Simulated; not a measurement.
# Heat capacity of AgBr from its phonons

AgBr in the cubic space group Fm3̄m; a = 5.842 Å. The phonons behind the curve were computed with PBE from force constants that density-functional perturbation theory gave on 4 × 4 × 4 wavevectors (a plane-wave cutoff of 420 eV and 8 × 8 × 8 k-points), at the computed lattice constants.

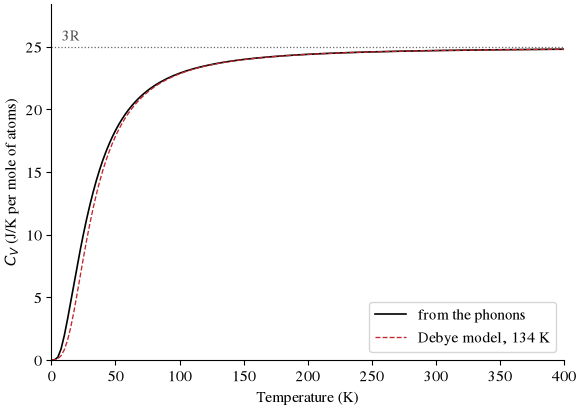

At 300 K the heat capacity is 24.7 J/K per mole of atoms, 99 % of the classical 3R = 24.9. Half of 3R is reached at 30 K and 90 % at 90 K. The highest phonon frequency is 119 cm⁻¹, which corresponds to 172 K: far below that temperature the stiffest modes are hardly excited. The dashed line is a Debye model with 134 K, taken from the second moment of the spectrum. It departs most near 18 K, where it is 2.2 J/K lower than the sum over the computed modes. The calculation is harmonic and at constant volume, so a measured heat capacity at constant pressure lies somewhat higher at high temperature.

Measured cost: 1.7 min on 4 threads of Arm Neoverse V1, shared host (DFPT phonons, PBE, AgBr, 2 atoms, k-mesh 8×8×8, cutoff 420 eV, q-mesh 4×4×4).
